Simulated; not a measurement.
# Where Hf_Li puts its levels in the gap of LiF (Fm-3m)

Wanted: the transition levels of a substitutional impurity in LiF (Fm-3m), from a cell of 54 host atoms with 1 Li taken out and 1 Hf put in.

Program: an electronic-structure code. Level of theory: place-levels on PBEsol runs: charge-transition levels and formation energies with image-charge correction and potential alignment at the atomic sites; PAW set soft_1. Results are calculated unless marked as measured.

### 1. The starting structure

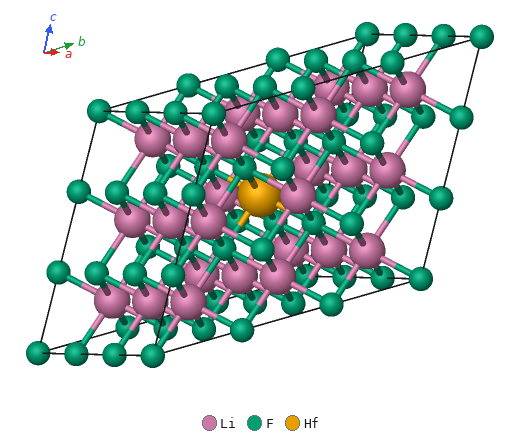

Start, viewed slightly off an axis; lithium pink, fluorine teal, hafnium orange. Bonds to atoms that aren't drawn are left out. Some periodic images of atoms are drawn too.

The cell holds 54 atoms: 26 Li, 27 F and 1 Hf. Cell: a = 8.499 Å, b = 8.499 Å, c = 8.499 Å, α = 60.0°, β = 60.0°, γ = 60.0°. It derives from LiF (space group Fm-3m). Nearest the centre at fractional (0.667, 0.667, 0.333): Hf51 at 0.00 Å, F28 at 2.00 Å, F34 at 2.00 Å, F32 at 2.00 Å, F44 at 2.00 Å, F46 at 2.00 Å, F50 at 2.00 Å, Li13 at 2.83 Å.

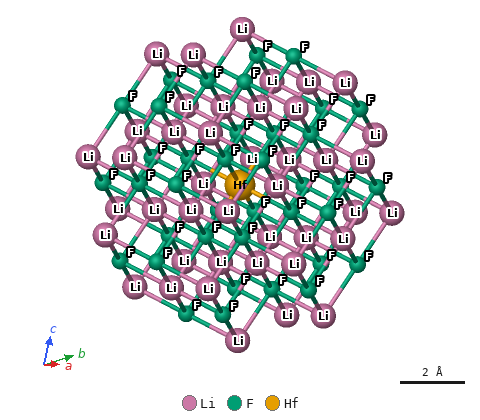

The atoms within 5 Å of the centre.

Coordinates:

```xyz
54
Lattice="0.0000 6.0099 6.0099 6.0099 0.0000 6.0099 6.0099 6.0099 0.0000" Properties=species:S:1:pos:R:3 pbc="T T T"
Li    0.0000    0.0000    0.0000
F     2.0033    2.0033    2.0033
Li    2.0033    2.0033    0.0000
F     4.0066    4.0066    2.0033
Li    4.0066    4.0066    0.0000
F     6.0099    6.0099    2.0033
Li    2.0033    0.0000    2.0033
F     4.0066    2.0033    4.0066
Li    4.0066    2.0033    2.0033
F     6.0099    4.0066    4.0066
Li    6.0099    4.0066    2.0033
F     8.0132    6.0099    4.0066
Li    4.0066    0.0000    4.0066
F     6.0099    2.0033    6.0099
Li    6.0099    2.0033    4.0066
F     8.0132    4.0066    6.0099
Li    8.0132    4.0066    4.0066
F    10.0165    6.0099    6.0099
Li    0.0000    2.0033    2.0033
F     2.0033    4.0066    4.0066
Li    2.0033    4.0066    2.0033
F     4.0066    6.0099    4.0066
Li    4.0066    6.0099    2.0033
F     6.0099    8.0132    4.0066
Li    2.0033    2.0033    4.0066
F     4.0066    4.0066    6.0099
Li    4.0066    4.0066    4.0066
F     6.0099    6.0099    6.0099
Li    6.0099    6.0099    4.0066
F     8.0132    8.0132    6.0099
Li    4.0066    2.0033    6.0099
F     6.0099    4.0066    8.0132
Li    6.0099    4.0066    6.0099
F     8.0132    6.0099    8.0132
Li    8.0132    6.0099    6.0099
F    10.0165    8.0132    8.0132
Li    0.0000    4.0066    4.0066
F     2.0033    6.0099    6.0099
Li    2.0033    6.0099    4.0066
F     4.0066    8.0132    6.0099
Li    4.0066    8.0132    4.0066
F     6.0099   10.0165    6.0099
Li    2.0033    4.0066    6.0099
F     4.0066    6.0099    8.0132
Li    4.0066    6.0099    6.0099
F     6.0099    8.0132    8.0132
Li    6.0099    8.0132    6.0099
F     8.0132   10.0165    8.0132
Li    4.0066    4.0066    8.0132
F     6.0099    6.0099   10.0165
Hf    6.0099    6.0099    8.0132
F     8.0132    8.0132   10.0165
Li    8.0132    8.0132    8.0132
F    10.0165   10.0165   10.0165
```

Known beforehand: the electronic dielectric constant, 2.09, and the static one, 9.46, from a response run on this crystal (DFPT, PBEsol) at that run's own cell.

The cell's shortest repeat is 8.5 Å.

### 2. The runs of each charge state

A transition level is the Fermi level at which two charge states cost the same, so each charge needs its own total energy, at its own relaxed structure.

Each atom starts 0.05 Å or so off its site in a random direction: a symmetric start keeps its symmetry, and would miss off-centre moves and Jahn–Teller distortions. Forces are taken at one point at (¼, ¼, ¼). The cell holds 1 electron more than the neutral one, with a uniform background that keeps it neutral on the whole.

The sampling was tested on the host first: at the k-points planned (1x1x1 shifted 0.25 0.25 0.25) its energy lies 0.006 eV an atom from the dense-mesh value, under the bound of 0.02 eV set for this test; that bounds the host's error, not the defect's.

One state's input; the others differ in charge, spin, start and seed, and in occupations where the table says so.

The input, qm1.relax_smeared/input.yaml:

```yaml
crystal:
  lattice:
    - [0.0, 2.00329385, 2.00329385]
    - [2.00329385, 0.0, 2.00329385]
    - [2.00329385, 2.00329385, 0.0]
  atoms:
    - { symbol: Li, position: [0.0, 0.0, 0.0] }
    - { symbol: F, position: [0.5, 0.5, 0.5] }
  supercell: [3, 3, 3]
  defects: [{ substitution: { at: 50, symbol: Hf } }]
total_charge: -1
basis:
  ecutwfc: 420
  xc_grid: 2
hamiltonian:
  xc: pbesol
  pseudopotentials: { kind: paw, paw: { folder: soft_1 }, xc_functional: pbe }
kpoints:
  mp_grid: { grid: [1, 1, 1], shift: [0.25, 0.25, 0.25] }
scf:
  occupations: { method: fermi_dirac, width: 0.01 }
  max_iter: 60
output:
  forces: true
  charged_corrections: { epsilon: 2.09, static_epsilon: 9.46 }
relax:
  f_tol: 0.02
  max_steps: 80
  random_displacement: { amplitude: 0.05, seed: 216 }
checkpoint:
  write: "../qm1.relax_smeared.run"
  compress: false
  write_wavefunctions: true
  write_every: 100000
```

On the command line:

```sh
$ dft run input.yaml --threads 4 --pin off --max-ram 7536MiB --backend cpu --events-out ev --progress --plain --runs-dir out
```

The relaxed structure is kept and the sampling changed to a 2×2×2 shifted mesh.

The run of this state that the levels use, under PBEsol:

The input, qm1.point/input.yaml:

```yaml
crystal:
  checkpoint: "../qm1.relax_smeared.run"
  host: checkpoint
total_charge: -1
basis:
  ecutwfc: 420
  xc_grid: 2
hamiltonian:
  xc: pbesol
  pseudopotentials: { kind: paw, paw: { folder: soft_1 }, xc_functional: pbe }
kpoints:
  mp_grid: { grid: [2, 2, 2], shift: [0.5, 0.5, 0.5] }
scf:
  occupations: { method: fermi_dirac, width: 0.01 }
  max_iter: 60
output:
  forces: true
  eigenvalues: true
  charged_corrections:
    epsilon: 2.09
    static_epsilon: 9.46
    defect_position: [0.666667, 0.666667, 0.333333]
  eigenstates: { localisation: true }
  populations: true
  band_densities: [{ bands: [v1, v1] }, { bands: [c1, c1] }]
  write_density: true
  write_potential: true
  volumetric_format: npy
checkpoint:
  read: "../qm1.relax_smeared.run"
  write: "../qm1.point.run"
  compress: false
  write_wavefunctions: false
  write_every: 100000
```

Relaxations under PBEsol at one point at (¼, ¼, ¼); times on 4 threads of Arm Neoverse V1, shared host:

| charge | moment (μB) | occupations | outcome | steps | largest displacement against the far atoms (Å) | time |
| --- | --- | --- | --- | --- | --- | --- |
| −1 | 0 | fixed | not converged | - | - | 16 s |
| −1 | 0 | fermi-dirac | converged | 18 | 0.72 | 91 s |
| 0 | 1 | fixed | converged | 11 | 0.37 | 1.8 min |
| +1 | 0 | fixed | not converged | - | - | 15 s |
| +1 | 0 | fermi-dirac | converged | 14 | 0.34 | 68 s |
| +2 | 1 | fixed | converged | 11 | 0.18 | 96 s |
| −1 | 2 | fixed | converged | 37 | 0.89 | 5.4 min |
| +1 | 2 | fixed | converged | 18 | 0.27 | 2.7 min |

Single points under PBEsol at a 2×2×2 shifted mesh; times on 4 threads of Arm Neoverse V1, shared host:

| charge | moment (μB) | occupations | outcome | time |
| --- | --- | --- | --- | --- |
| −1 | 0 | fermi-dirac | converged | 30 s |
| 0 | 1 | fermi-dirac | converged | 60 s |
| +1 | 0 | fermi-dirac | converged | 28 s |
| +2 | 1 | fermi-dirac | converged | 60 s |
| −1 | 2 | fermi-dirac | converged | 70 s |
| +1 | 2 | fermi-dirac | converged | 59 s |

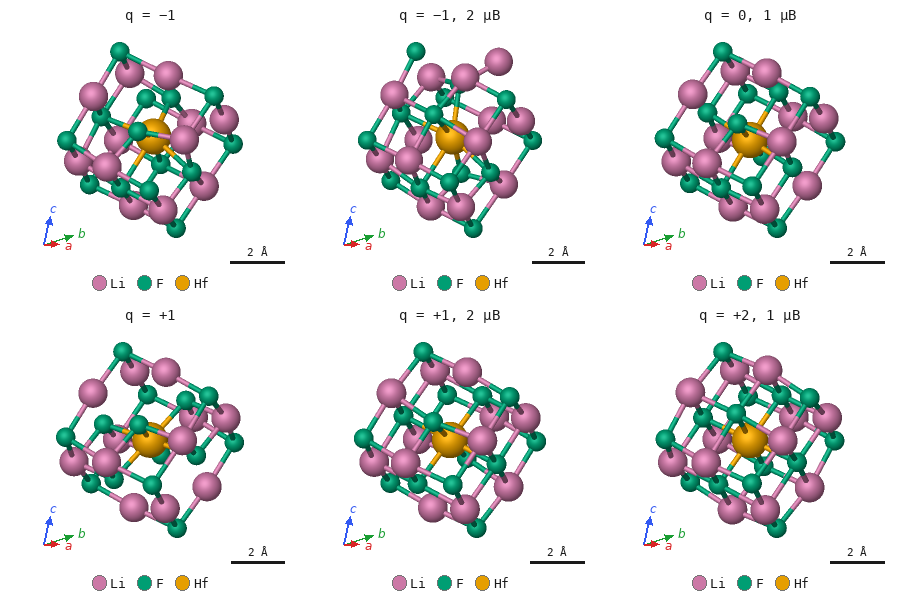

The structures near the centre after relaxation with PBEsol, by charge.

Distances (Å) from Hf51 to the nearest atoms after relaxation with PBEsol:

| charge | moment (μB) | 1. | 2. | 3. | 4. | 5. | 6. |
| --- | --- | --- | --- | --- | --- | --- | --- |
| −1 | 0 | F 2.01 | F 2.18 | F 2.26 | F 2.35 | F 2.40 | F 2.40 |
| −1 | 2 | F 2.08 | F 2.19 | F 2.22 | F 2.33 | F 2.36 | F 2.42 |
| 0 | 1 | F 2.19 | F 2.19 | F 2.19 | F 2.19 | F 2.23 | F 2.23 |
| +1 | 0 | F 2.10 | F 2.10 | F 2.10 | F 2.11 | F 2.11 | F 2.11 |
| +1 | 2 | F 2.13 | F 2.13 | F 2.14 | F 2.14 | F 2.15 | F 2.15 |
| +2 | 1 | F 2.06 | F 2.06 | F 2.06 | F 2.06 | F 2.06 | F 2.06 |

### 3. Levels against the band edges, PBEsol

A charged cell interacts with its images and the background, and its potential has another zero than the host's. place-levels removes the first by a point-charge model, screened by the static dielectric constant since the ions have relaxed around the charge, and the second by comparing potentials at atoms far from the defect.

The host is a run of the defect-free crystal in the same cutoffs, grids and k-points, so that basis and sampling errors cancel in part in the differences. The host is run in a cell of 2 atoms on a matching mesh. Its band edges are searched through the zone by a band path, so the gap is smaller than, or equal to, that on the mesh. Chemical potentials are energies per atom of Li (bcc) and Hf (hcp), run with the same functional and cutoff.

The input, levels.point.yaml:

```yaml
host:
  run: host.point.run
states: [qm1.point.run, q0_M1.point.run, qp1.point.run, qp2_M1.point.run, qm1_M2.point.run, qp1_M2.point.run]
geometry_from:
  qm1.point.run: qm1.relax_smeared.run
  q0_M1.point.run: q0_M1.relax.run
  qp1.point.run: qp1.relax_smeared.run
  qp2_M1.point.run: qp2_M1.relax.run
  qm1_M2.point.run: qm1_M2.relax.run
  qp1_M2.point.run: qp1_M2.relax.run
chemical_potentials:
  Li:
    energy: -202.997011
    dataset: <sha256 of the dataset>
  Hf:
    energy: -15598.803721
    dataset: "<sha256 of the dataset>"
epsilon: 2.09
static_epsilon: 9.46
vertical:
  - { from: qm1.point.run, to: qm1.point_neutral.run }
  - { from: qp1.point.run, to: qp1.point_neutral.run }
  - { from: qp2_M1.point.run, to: qp2_M1.point_neutral.run }
  - { from: qm1_M2.point.run, to: qm1_M2.point_neutral.run }
  - { from: qp1_M2.point.run, to: qp1_M2.point_neutral.run }
```

On the command line:

```sh
$ dft place-levels levels.point.yaml -- --threads 4 --pin off --max-ram 7536MiB
```

Numbers of over 12 decimals in the logs are rounded to 6 here.

Output:

```text
[... repeated set-up lines and file paths are left out, and long positions are rounded to six places ...]
(+2/+1) 6.095 eV above the valence edge, 2.963 eV under the conduction edge
(+1/0) 7.340 eV above the valence edge, 1.717 eV under the conduction edge
(0/-1) 8.288 eV above the valence edge, 0.769 eV under the conduction edge
formation energy of charge +2: -4.728 eV with the Fermi level at the valence edge
formation energy of charge +1: +1.367 eV with the Fermi level at the valence edge
formation energy of charge 0: +8.707 eV with the Fermi level at the valence edge
formation energy of charge -1: +16.995 eV with the Fermi level at the valence edge
vertical -1 to 0: no energy, since no alignment is typed
  the change from vertical[0].from (qm1.point.run) to vertical[0].to (qm1.point_neutral.run): by its potential at epsilon 2.09 it stands at 0.659 0.699 0.406, with an rms radius of about 1.8 Å (0.9 1.1 1.2 Å across the planes of the cell's vectors); [...]
vertical +1 to 0: no energy, since no alignment is typed
  the change from vertical[1].from (qp1.point.run) to vertical[1].to (qp1.point_neutral.run): by its potential at epsilon 2.09 it stands at 0.668 0.668 0.332, with an rms radius of about 1.9 Å (1.1 1.1 1.0 Å across the planes of the cell's vectors); [...]
vertical +2 to 0: no energy, since no alignment is typed
  the change from vertical[2].from (qp2_M1.point.run) to vertical[2].to (qp2_M1.point_neutral.run): by its potential at epsilon 2.09 it stands at 0.666 0.666 0.334, with an rms radius of about 2.2 Å (1.4 1.2 1.2 Å across the planes of the cell's vectors); [...]
vertical -1 to 0: no energy, since no alignment is typed
  the change from vertical[3].from (qm1_M2.point.run) to vertical[3].to (qm1_M2.point_neutral.run): by its potential at epsilon 2.09 it stands at 0.607 0.751 0.359, with an rms radius of about 1.9 Å (1.1 1.3 0.9 Å across the planes of the cell's vectors); [...]
vertical +1 to 0: no energy, since no alignment is typed
  the change from vertical[4].from (qp1_M2.point.run) to vertical[4].to (qp1_M2.point_neutral.run): by its potential at epsilon 2.09 it stands at 0.666 0.667 0.334, with an rms radius of about 2.0 Å (1.2 1.2 1.1 Å across the planes of the cell's vectors); [...]
  edges by pbesol, gap 9.057 eV; the host is sampled to repeats of 17.00 Å
  the defect's cells are sampled to repeats of 17.00 Å, like sampling
  charge +2: -42579.6819 eV with its correction of +3.022 eV, at epsilon 9.46, aligned at sites: +0.9304 eV, mean over 21 atomic sites at or beyond 4.25 Å from the defect at [0.6667, 0.6667, 0.3333], with +0.000000 for the charge's moments and without [...]
  charge +1: -42572.5907 eV with its correction of +1.186 eV, at epsilon 9.46, aligned at sites: +0.8954 eV, mean over 21 atomic sites at or beyond 4.25 Å from the defect at [0.6667, 0.6667, 0.3333], with +0.000000 for the charge's moments and without [...]
  charge 0: +0.000 eV for its dipole among its images, +0.000 omitted
  charge -1: -42554.9692 eV with its correction of -0.551 eV, at epsilon 9.46, aligned at sites: +0.8416 eV, mean over 21 atomic sites at or beyond 4.25 Å from the defect at [0.6667, 0.6667, 0.3333], with +0.000000 for the charge's moments and without [...]
  charge +1: states[2] (qp1.point.run) stands 0.257 eV higher, with a moment of 0.00 μB against 2.00
  charge -1: states[0] (qm1.point.run) stands 0.506 eV higher, with a moment of 0.00 μB against 2.00
  states[0] (qm1.point.run): levels filled in part (TS 0.002 eV): its energy is of no whole electron's
  of states[3] (qp2_M1.point.run): it parts from the run at its places by a charge that spreads by about 1.4 Å along one vector (1.2 Å or more is wide), by its potential at epsilon 2.09, taken for that of held ions (one typed too small widens it), where the [...]
  of states[5] (qp1_M2.point.run): its alignment with the host at atomic sites is doubtful: the cell is too small to show whether the defect's potential has decayed: take a larger one
  of states[1] (q0_M1.point.run): its alignment with the host at atomic sites is doubtful: the cell is too small to show whether the defect's potential has decayed: take a larger one
  of states[4] (qm1_M2.point.run): it parts from the run at its places by a charge that spreads by about 1.3 Å along one vector (1.2 Å or more is wide), by its potential at epsilon 2.09, taken for that of held ions (one typed too small widens it), where the [...]
  of states[2] (qp1.point.run): its alignment with the host at atomic sites is doubtful: the cell is too small to show whether the defect's potential has decayed: take a larger one
  of states[0] (qm1.point.run): it parts from the run at its places by a charge that spreads by about 1.2 Å along one vector (1.2 Å or more is wide), by its potential at epsilon 2.09, taken for that of held ions (one typed too small widens it), where the cell [...]
  vertical[0].from (qm1.point.run): levels filled in part (TS 0.002 eV): its energy is of no whole electron's
  of vertical[0].from (qm1.point.run): it parts from the run at its places by a charge that spreads by about 1.2 Å along one vector (1.2 Å or more is wide), by its potential at epsilon 2.09, taken for that of held ions (one typed too small widens it), where [...]
  of vertical[1].to (qp1.point_neutral.run): stability_check_not_made
  of vertical[2].from (qp2_M1.point.run): it parts from the run at its places by a charge that spreads by about 1.4 Å along one vector (1.2 Å or more is wide), by its potential at epsilon 2.09, taken for that of held ions (one typed too small widens it), [...]
  of vertical[2].to (qp2_M1.point_neutral.run): it set out from the moments of a save, which an earlier run chose (saved_moments_taken)
  of vertical[3].from (qm1_M2.point.run): it parts from the run at its places by a charge that spreads by about 1.3 Å along one vector (1.2 Å or more is wide), by its potential at epsilon 2.09, taken for that of held ions (one typed too small widens it), [...]
  of vertical[3].to (qm1_M2.point_neutral.run): it set out from the moments of a save, which an earlier run chose (saved_moments_taken)
  of vertical[4].to (qp1_M2.point_neutral.run): it set out from the moments of a save, which an earlier run chose (saved_moments_taken)
```

Run time: 0.76 s. Hardware: 4 threads of Arm Neoverse V1, shared host.

Levels between the charges placed, in eV above the valence top:

|  | gap (eV) | (+2/+1) | (+1/0) | (0/−1) |
| --- | --- | --- | --- | --- |
| PBEsol | 9.06 | 6.09 | 7.34 | 8.29 |

Corrections by state:

| charge | moment (μB) | image terms and alignment (eV) | band filling (eV) | ε used | over the lowest of its charge, as the program ranks them, band filling apart (eV) |
| --- | --- | --- | --- | --- | --- |
| +2 | 1.0 | 3.022 | - | 9.46 | 0.000 |
| +1 | 2.0 | 1.186 | - | 9.46 | 0.000 |
| 0 | 1.0 | 0.000 | - | - | 0.000 |
| −1 | 2.0 | -0.551 | - | 9.46 | 0.000 |
| +1 | 0.0 | 1.190 | - | 9.46 | 0.257 |
| −1 | 0.0 | -0.544 | - | 9.46 | 0.506 |

The charged structures listed were also run neutral, and place-levels reads from each pair, by the potential or the spins, how wide the charge is by which they differ; that can be the carrier of either run.

| charge | rms radius (Å) | spread where it is widest against the cell (Å) | wide from (Å) | reading |
| --- | --- | --- | --- | --- |
| +2 | 2.2 | 1.36 | 1.20 | wide |
| +1 | 2.0 | 1.16 | 1.20 | narrow |
| −1 | 1.9 | 1.29 | 1.20 | wide |

The neutral runs of these pairs need not share the spin of the lowest neutral state, and very wide values only mean spread over the cell.

From the program's caveats on the states, each cut to its opening words:

- charge +2 (1 μB): it parts from the run at its places by a charge that spreads by about 1.4 Å along one vector (1.2 Å or more is wide), by its potential at epsilon 2.09, taken [...]
- charge +2 (1 μB), +1 (2 μB), 0 (1 μB), −1 (2 μB), +1, −1: its alignment with the host at atomic sites is doubtful: the cell is too small to show whether the defect's potential has decayed: take a larger one
- charge −1 (2 μB): it parts from the run at its places by a charge that spreads by about 1.3 Å along one vector (1.2 Å or more is wide), by its potential at epsilon 2.09, taken [...]
- charge −1: it parts from the run at its places by a charge that spreads by about 1.2 Å along one vector (1.2 Å or more is wide), by its potential at epsilon 2.09, taken [...]
- charge −1: the far atoms show a dipole or second moment of the defect's charge, for which the correction takes or leaves out 0.389 eV: further moments aren't read, and [...]

Chemical potentials of the elements' reference phases, run alike. Formation energy by charge state (elemental references; gap 9.06 eV):

| charge | at valence top (eV) | at conduction bottom (eV) | correction included (eV) |
| --- | --- | --- | --- |
| +2 | -4.73 | 13.39 | 3.02 |
| +1 | 1.37 | 10.42 | 1.19 |
| 0 | 8.71 | 8.71 | 0.00 |
| −1 | 16.99 | 7.94 | -0.55 |

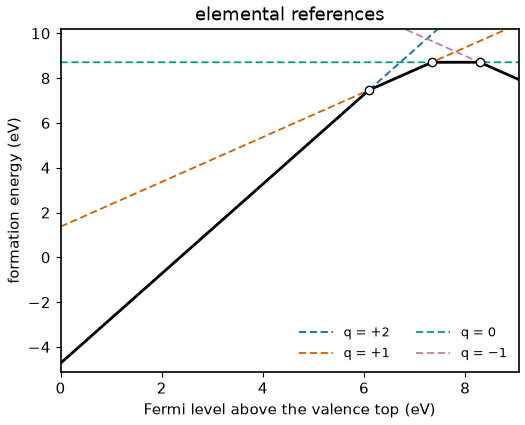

Formation energy against Fermi level; the thick line follows the lowest charge state and circles mark the transition levels.

The charge transition levels (eV, zero at the valence-band top of the host):

|  | conduction bottom | valence top |
| --- | --- | --- |
| Hf_Li | 9.06 | 0.00 |

|  | level | energy (eV) |
| --- | --- | --- |
| Hf_Li | (+2/+1) | 6.09 |
| Hf_Li | (+1/0) | 7.34 |
| Hf_Li | (0/−1) | 8.29 |

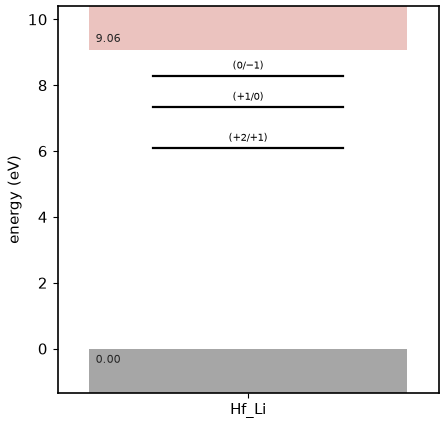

Charge transition levels. Shaded: valence and conduction bands.

### 4. Summary of results

| Property | Result |
| --- | --- |
| gap of the host | 9.06 eV (PBEsol) |
| level (plus 2/plus 1) | 6.09 eV above the valence top |
| level (plus 1/0) | 7.34 eV above the valence top |
| level (0/minus 1) | 8.29 eV above the valence top |
| lowest of the charges placed, just above the valence top (0.02 eV) | +2 |
| lowest of the charges placed, just below the conduction bottom (0.02 eV) | −1 |
| lowest formation energy at mid-gap of the charges run, elemental references | 4.33 eV |

Of the charges placed (−1, 0, +1 and +2), the lowest changes at 6.09 eV (+2/+1), 7.34 eV (+1/0) and 8.29 eV (0/−1) above the valence top, in a gap of 9.06 eV. Charges above +2 and below −1 were not placed, so these runs say nothing of levels that involve them. States placed: +2 at 1 μB; +1 at 2 μB and 0 μB; 0 at 1 μB; −1 at 2 μB and 0 μB. Other spin states or structures, where not listed, weren't placed. Corrections reach 3.0 eV, so the cell is small for these charges and their levels are rough. Hf is taken at its element; compounds, which aren't counted here, bound the chemical potentials and would shift these formation energies. The program doubts the alignment of potentials for at least one state, a sign that the cell is small. Limits: the images are only 8.5 Å apart; PBEsol makes the gap too small and tends to spread out bound carriers; where a gas molecule sets a chemical potential or the host's formation energy, its binding is uncorrected; spin–orbit coupling, which can matter with heavy atoms, is left out.

[Logs are printed without paths, hosts, clocks, repeated set-up lines and the standing remarks that a program may print on its own settings, such as how far it seeks lower states.]

[Hosts, paths, dates, database ids (printed as entryN), source tags and the programs' standing remarks are cut or masked in the printed files.]

[Where a table of states has a column of steps, it counts the stored structures, which are thinned; the runs took as many ionic steps or more.]

[A defect's name tells the site on which it was built; relaxed atoms can leave that site.]

[For some hosts the program warned that the k-mesh of the response run may be too coarse for force constants and the static dielectric constant; such warnings are not shown here.]
